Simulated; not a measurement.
# Angle-resolved view of monolayer CaHI, part 3 of 4

How far below the vacuum do the levels of monolayer CaHI lie, and where along the normal do they sit?

DFT, PBEsol, plane-wave PAW, default files, scalar-relativistic (the session's first sound run).

So far, ionisation potential, upper face (eV): step 3 (relaxation) 6.44; step 4 (bands by layer) 6.44.

### 5. With spin–orbit coupling

This step: DFT, PBEsol, plane-wave PAW, default files, with spin-orbit coupling.

Spin–orbit coupling splits and shifts levels of heavy atoms, so the bands are solved again with spinors.

The input, input.yaml:

```yaml
crystal:
  lattice:
    - [3.9178662575, 0.0, 0.0]
    - [0.0, 3.9178662575, 0.0]
    - [0.0, 0.0, 20.81165]
  atoms:
    - { symbol: I, position: [0.5, 0.0, 0.6315137846] }
    - { symbol: Ca, position: [0.0, 0.5, 0.5568019198] }
    - { symbol: H, position: [0.5, 0.5, 0.5] }
    - { symbol: H, position: [0.0, 0.0, 0.5] }
    - { symbol: Ca, position: [0.5, 0.0, 0.4431980802] }
    - { symbol: I, position: [0.0, 0.5, 0.3684862154] }
kpoints:
  mp_grid: { grid: [8, 8, 1] }
  band_path:
    path: [[0.5, 0.5, 0.0], [0.0, 0.0, 0.0], [0.5, 0.0, 0.0], [0.5, 0.5, 0.0]]
    npoints: 20
scf:
  occupations: { method: fermi_dirac, width: 0.02 }
  n_extra_bands: 16
hamiltonian:
  xc: pbesol
  pseudopotentials: { kind: paw_fr }
output:
  forces: true
  write_potential: true
  volumetric_format: []
  fatbands: true
magnetization:
  noncollinear: true
  spin_orbit: true
```

Launch:

```console
$ dft run input.yaml --threads 2 --pin off --max-ram 4096MiB --backend cpu --events-out ev --progress --plain --runs-dir out
```

Numbers of over 12 decimals in the logs are rounded to 6 here.

Log:

```text
[...]
non-collinear run that drives no moment, with spin-orbit: no starting moment large enough to seed its density (crystal.atoms[].spin), no starting occupations that ask for one, no magnetisation constraint and no magnetic field, so the semilocal B_xc is pinned to zero
Crystal: 6 atoms, lattice volume = 319.452 Å³
Basis set: ecut = 420 eV, 6285 PW (Γ), exchange–correlation on 54×54×288 points (8 copies of the dense FFT grid, shifted against one another)
Bands: 72, of which v1, the nominal top of the filled ones, is band 56 counted from 1 (55 counted from 0)
Symmetry: 16 space group operations + 16 with time reversal
[...]
k-points: 15 of 64
Projection manifold: j_resolved (fully-relativistic pseudo-atomic orbitals)
[...]
SCF iter   1: F=—  HF=-18497.553975 eV  |F-HF|=—  |Δ(HF+E_count)|=         —  Δρ=2.55e-2  dr2=5.22e0  dr2_m=0.00e0 (ungated)  ethr=3.10e-3  |M|=0.00e0 ∫|m|=0.00e0 μB  |m|>n=0.0e0 m-floor=0.0e0 τ_xc=0.0e0  β_m=0.30  ⟨swp⟩=12.9  Hψ=3481  notcnv=0  defer=24
[...]
spin=Noncollinear: Resta preconditioning applied to the charge; magnetization (m_x, m_y, m_z) channels mix plain (no charge-response kernel on spin).
SCF iter   2: F=—  HF=-18496.523990 eV  |F-HF|=—  |Δ(HF+E_count)|=    1.03e0  Δρ=1.55e-2  dr2=1.19e0  dr2_m=0.00e0 (ungated)  ethr=3.10e-3  |M|=0.00e0 ∫|m|=0.00e0 μB  |m|>n=0.0e0 m-floor=0.0e0 τ_xc=0.0e0  β_m=0.43  ⟨swp⟩=3.0  Hψ=822  notcnv=0  defer=144
[...]
SCF iter   8: F=-18496.188786 eV  HF=-18496.188786 eV  |F-HF|=5.96e-9  |Δ(HF+E_count)|=   9.00e-7  Δρ=3.78e-6  dr2=5.29e-8  dr2_m=0.00e0 (ungated)  ethr=1.79e-10  |M|=0.00e0 ∫|m|=0.00e0 μB  |m|>n=0.0e0 m-floor=0.0e0 τ_xc=0.0e0  ⟨swp⟩=23.9  Hψ=5508  notcnv=0
SCF 1 converged in 8 iterations: F = -18496.188786 eV  dr2 = 5.29e-8
[...]
SCF converged after 8 iterations
Magnetization: |M| = 0.0000 μB,  M = (+0.0000, +0.0000, +0.0000) μB
Absolute magnetization: 0.0000 μB (∫|m|)
  site 0: m = (+0.0000, +0.0000, +0.0000) μB, |m| = 0.0000 μB  (R = 1.31 Å)
  site 1: m = (+0.0000, +0.0000, +0.0000) μB, |m| = 0.0000 μB  (R = 0.94 Å)
  site 2: m = (+0.0000, +0.0000, +0.0000) μB, |m| = 0.0000 μB  (R = 0.94 Å)
  site 3: m = (+0.0000, +0.0000, +0.0000) μB, |m| = 0.0000 μB  (R = 0.94 Å)
  site 4: m = (+0.0000, +0.0000, +0.0000) μB, |m| = 0.0000 μB  (R = 0.94 Å)
  site 5: m = (+0.0000, +0.0000, +0.0000) μB, |m| = 0.0000 μB  (R = 1.31 Å)
Free energy (F): -18496.188786 eV
[...]
Internal energy: -18496.188786 eV  (E = F + TS)
E sigma→0 (E₀):  -18496.188786 eV
Fermi energy:    0.645760 eV
[...]
--- Forces (eV/Å), atoms counted from 1 ---
  atom   1  I      0.00000000     0.00000000     0.09704240
  atom   2  Ca    -0.00000000     0.00000000     0.03439959
  atom   3  H      0.00000000     0.00000000    -0.00000000
  atom   4  H      0.00000000     0.00000000     0.00000000
  atom   5  Ca    -0.00000000     0.00000000    -0.03439959
  atom   6  I      0.00000000     0.00000000    -0.09704240
  max |Σ_I F_I| component: 1.39e-17 eV/Å
--- Band table (eV; the first three rows and the last of 15) ---
  k-point 0: bands = [... 52 lower, -1.1851, -1.1851, -1.1522, -1.1522, 2.4036, 2.4036, 3.0257, 3.0257, ... 12 higher]
  k-point 1: bands = [... 52 lower, -1.3144, -1.3144, -1.1719, -1.1719, 2.6639, 2.6639, 2.9486, 2.9486, ... 12 higher]
  k-point 2: bands = [... 52 lower, -1.3559, -1.3559, -1.1573, -1.1573, 2.7961, 2.7961, 2.9538, 2.9538, ... 12 higher]
  k-point 14: bands = [... 52 lower, -2.3390, -2.3390, -2.3390, -2.3390, 2.5653, 2.5653, 2.5653, 2.5653, ... 12 higher]
```

Elapsed: 4.5 min, on 2 threads of Arm Neoverse V2, shared host; peak memory 1.7 GiB; 9 min of CPU time.

This step gave:

```
free energy                                                         : -18496.1888 eV
Fermi energy                                                        : 0.6458 eV
gap on the k-mesh                                                   : 3.556 eV
gap on the path                                                     : 3.556 eV
least direct gap on the path                                        : 3.556 eV
valence top on path                                                 : 0 eV
ionisation potential, upper face                                    : 6.248 eV
upper vacuum level less the lowest empty level (Kohn–Sham affinity) : 2.693 eV
ionisation potential, lower face                                    : 6.248 eV
```

The electronic bands at the labelled points (eV, zero at the valence-band maximum; v1 is the highest filled band, c1 the lowest empty one):

```csv
point,v4,v3,v2,v1
M,-1.19,-1.19,-1.19,-1.19
Γ,-0.03,-0.03,0.00,0.00
X,-0.07,-0.07,-0.07,-0.07
M,-1.19,-1.19,-1.19,-1.19
```

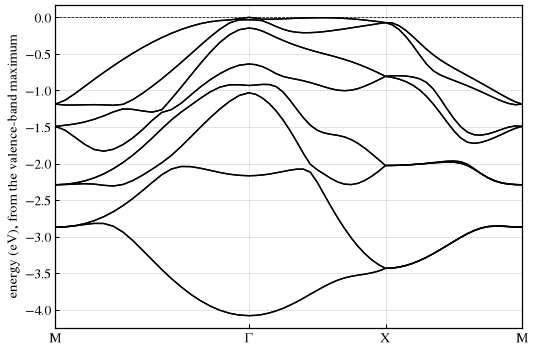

Electronic bands along the path.

Side by side:

```csv
quantity,this run,base run,difference
"ionisation potential, upper face (eV)",6.2485,6.4435,-0.195
upper vacuum level less the lowest empty level (Kohn–Sham affinity) (eV),2.6927,2.6991,-0.00640
gap on the k-mesh (eV),3.5558,3.7444,-0.189
```

The two runs differ clearly in the gap on the k-mesh: 3.56 eV against 3.74 eV.

### 6. Core holes

This step: DFT, PBEsol, plane-wave PAW, default files, scalar-relativistic.

System of this step: CaHI. The cell holds 24 atoms: 8 I, 8 Ca and 8 H. Its edges and angles: a = 7.836 Å, b = 7.836 Å, c = 20.812 Å, α = 90.0°, β = 90.0°, γ = 90.0°. It derives from CaHI. How the cell was made: sheets cut from a layered crystal; 1 sheet. Regions: L1, 4 atoms (4 I); L2, 4 atoms (4 Ca); L3, 8 atoms (8 H); rest, 8 atoms (4 Ca and 4 I). Vacuum lies along c.

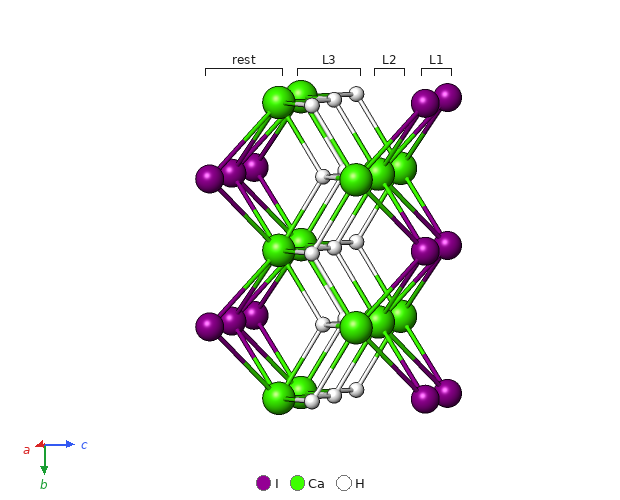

The cell of this step (iodine purple, calcium green, hydrogen white). Some periodic images of atoms are drawn too.

One site of each element is chosen, so the run gives levels and no shifts between sites. Each chosen atom gets a core hole in a self-consistent pass of its own, in a cell repeated 2×2×1 to part the hole from its images.

The input, input.yaml:

```yaml
crystal:
  lattice:
    - [7.8357325149, 0.0, 0.0]
    - [0.0, 7.8357325149, 0.0]
    - [0.0, 0.0, 20.81165]
  atoms:
    - { symbol: I, position: [0.25, 0.0, 0.6315137846] }
    - { symbol: I, position: [0.25, 0.5, 0.6315137846] }
    - { symbol: I, position: [0.75, 0.0, 0.6315137846] }
    - { symbol: I, position: [0.75, 0.5, 0.6315137846] }
    - { symbol: Ca, position: [0.0, 0.25, 0.5568019198] }
    - { symbol: Ca, position: [0.0, 0.75, 0.5568019198] }
    - { symbol: Ca, position: [0.5, 0.25, 0.5568019198] }
    - { symbol: Ca, position: [0.5, 0.75, 0.5568019198] }
    - { symbol: H, position: [0.25, 0.25, 0.5] }
    - { symbol: H, position: [0.25, 0.75, 0.5] }
    - { symbol: H, position: [0.75, 0.25, 0.5] }
    - { symbol: H, position: [0.75, 0.75, 0.5] }
    - { symbol: H, position: [0.0, 0.0, 0.5] }
    - { symbol: H, position: [0.0, 0.5, 0.5] }
    - { symbol: H, position: [0.5, 0.0, 0.5] }
    - { symbol: H, position: [0.5, 0.5, 0.5] }
    - { symbol: Ca, position: [0.25, 0.0, 0.4431980802] }
    - { symbol: Ca, position: [0.25, 0.5, 0.4431980802] }
    - { symbol: Ca, position: [0.75, 0.0, 0.4431980802] }
    - { symbol: Ca, position: [0.75, 0.5, 0.4431980802] }
    - { symbol: I, position: [0.0, 0.25, 0.3684862154] }
    - { symbol: I, position: [0.0, 0.75, 0.3684862154] }
    - { symbol: I, position: [0.5, 0.25, 0.3684862154] }
    - { symbol: I, position: [0.5, 0.75, 0.3684862154] }
kpoints:
  mp_grid: { grid: [4, 4, 1] }
scf:
  occupations: { method: fermi_dirac, width: 0.02 }
  n_extra_bands: 8
hamiltonian:
  xc: pbesol
  pseudopotentials: { kind: paw }
output:
  forces: true
  write_potential: true
  volumetric_format: []
  core_levels:
    shells: { I: "3d", Ca: "2p" }
    counted_from: conduction_bottom
    add_spin: false
```

Log:

```text
[...]
Crystal: 24 atoms, lattice volume = 1277.808 Å³
Basis set: ecut = 420 eV, 25013 PW (Γ), exchange–correlation on 108×108×288 points (8 copies of the dense FFT grid, shifted against one another)
Bands: 120, of which v1, the nominal top of the filled ones, is band 112 counted from 1 (111 counted from 0)
Symmetry: 64 space group operations
[...]
k-points: 6 of 16
[...]
SCF iter   1: F=—  HF=-73960.773963 eV  |F-HF|=—  |Δ(HF+E_count)|=         —  Δρ=2.96e-3  dr2=1.07e-1  ethr=1.77e-3  ⟨swp⟩=15.7  Hψ=4953  notcnv=0
[...]
SCF iter   8: F=-73960.755992 eV  HF=-73960.755992 eV  |F-HF|=7.95e-9  |Δ(HF+E_count)|=   4.73e-8  Δρ=3.46e-7  dr2=2.50e-9  ethr=4.46e-11  ⟨swp⟩=16.3  Hψ=6245  notcnv=0
SCF 1 converged in 8 iterations: F = -73960.755992 eV  dr2 = 2.50e-9
[...]
── core hole 1/2: 3d of I 0 ──
── 3d of I 0: 621.512 eV over the cell without the hole, in 15 iterations ──
── core hole 2/2: 2p of Ca 4 ──
── 2p of Ca 4: 345.835 eV over the cell without the hole, in 19 iterations ──
SCF converged after 8 iterations
Free energy (F): -73960.755992 eV
[...]
Internal energy: -73960.755992 eV  (E = F + TS)
E sigma→0 (E₀):  -73960.755992 eV
Fermi energy:    0.548302 eV
[...]
--- Forces (eV/Å), atoms counted from 1 ---
  atom   1  I      0.00000000     0.00000000     0.08962700
  atom   2  I      0.00000000     0.00000000     0.08962700
  atom   3  I      0.00000000    -0.00000000     0.08962700
  atom   4  I      0.00000000     0.00000000     0.08962700
  atom   5  Ca    -0.00000000    -0.00000000     0.04150553
  atom   6  Ca    -0.00000000     0.00000000     0.04150553
  atom   7  Ca    -0.00000000     0.00000000     0.04150553
  atom   8  Ca    -0.00000000    -0.00000000     0.04150553
  atom   9  H      0.00000000    -0.00000000    -0.00000000
  atom  10  H     -0.00000000     0.00000000     0.00000000
  atom  11  H      0.00000000    -0.00000000     0.00000000
  atom  12  H      0.00000000    -0.00000000    -0.00000000
  atom  13  H      0.00000000     0.00000000     0.00000000
  atom  14  H      0.00000000    -0.00000000     0.00000000
  atom  15  H     -0.00000000    -0.00000000    -0.00000000
  atom  16  H      0.00000000    -0.00000000    -0.00000000
  atom  17  Ca     0.00000000     0.00000000    -0.04150553
  atom  18  Ca     0.00000000    -0.00000000    -0.04150553
  atom  19  Ca     0.00000000    -0.00000000    -0.04150553
  atom  20  Ca     0.00000000    -0.00000000    -0.04150553
  atom  21  I      0.00000000    -0.00000000    -0.08962700
  atom  22  I      0.00000000     0.00000000    -0.08962700
  atom  23  I      0.00000000     0.00000000    -0.08962700
  atom  24  I      0.00000000    -0.00000000    -0.08962700
  max |Σ_I F_I| component: 1.11e-16 eV/Å
--- Band table (eV; the first three rows and the last of 6) ---
  k-point 0: bands = [... 108 lower, -1.3449, -1.3449, -1.3449, -1.3449, 2.3995, 2.5645, 2.5645, 2.9411, ... 4 higher]
  k-point 1: bands = [... 108 lower, -1.4658, -1.4632, -1.3823, -1.3523, 2.6610, 2.7676, 2.7676, 2.8292, ... 4 higher]
  k-point 2: bands = [... 108 lower, -1.4437, -1.4437, -1.4038, -1.4038, 2.7926, 2.7926, 2.9493, 2.9493, ... 4 higher]
  k-point 5: bands = [... 108 lower, -1.5713, -1.5713, -1.5713, -1.5713, 2.9104, 2.9104, 2.9104, 2.9104, ... 4 higher]
--- Core levels from the conduction bottom, as differences alone (as output.core_levels.counted_from types it; a hole's nearest image at 7.8 Å) ---
  the holes have no spin, as output.core_levels.add_spin types it
  atom         alike  shell      binding/eV   shift/eV difference/eV images/eV   SCF
  I 0              8     3d               –     +0.000       621.512         –    15
  Ca 4             8     2p               –     +0.000       345.835         –    19
  the dataset of I with a 3d hole: scattering error 0.001 eV; free atom: scalar-relativistic, large and small components
  the two lines of I's 3d: 3d3/2 +6.869 eV and 3d5/2 -4.580 eV off its levels, 2 : 3 in strength
  the dataset of Ca with a 2p hole: scattering error 0.001 eV (0.002 eV in the local channel); free atom: scalar-relativistic, large and small components
  the two lines of Ca's 2p: 2p1/2 +2.382 eV and 2p3/2 -1.191 eV off its levels, 1 : 2 in strength
```

It took 3.4 min on 2 threads; peak memory 2.3 GiB.

This step gave:

```yaml
free_energy: -73960.7560 eV
fermi_energy: 0.5483 eV
symmetry_operations: 64
gap_on_the_k_mesh: 3.744 eV
ionisation_potential_upper_face: 6.444 eV
upper_vacuum_level_less_the_lowest_empty_level_kohn_sham_affinity: 2.699 eV
ionisation_potential_lower_face: 6.444 eV
```

Each level is the free energy with the hole less that without it. The electron stays in the lowest empty state, so these are excitation energies, not binding energies. The hole's nearest image is 7.8 Å away, and the holes carry no spin, so absolute levels are rough.

```csv
atom,region,shell,level (eV),shift (eV),j lines (eV),doubts
I1,layer 1,3d,621.51,-,628.38 / 616.93,-
Ca5,layer 2,2p,345.83,-,348.22 / 344.64,-
```

Levels of p, d and f shells are means over their two j lines, weighted by degeneracy; the splitting comes from the atom's own solve. 

(Part 3 of 4 ends here.)

[Logs are printed without paths, hosts, clocks, repeated set-up lines and the standing remarks that a program may print on its own settings, such as how far it seeks lower states.]

[Hosts, paths, dates, database ids (printed as entryN), source tags and the programs' standing remarks are cut or masked in the printed files.]

[Maps of the electrostatic potential energy from the program leave out the sawtooth potential of an applied field or a dipole correction, so their vacuum need not be flat; work functions include it.]
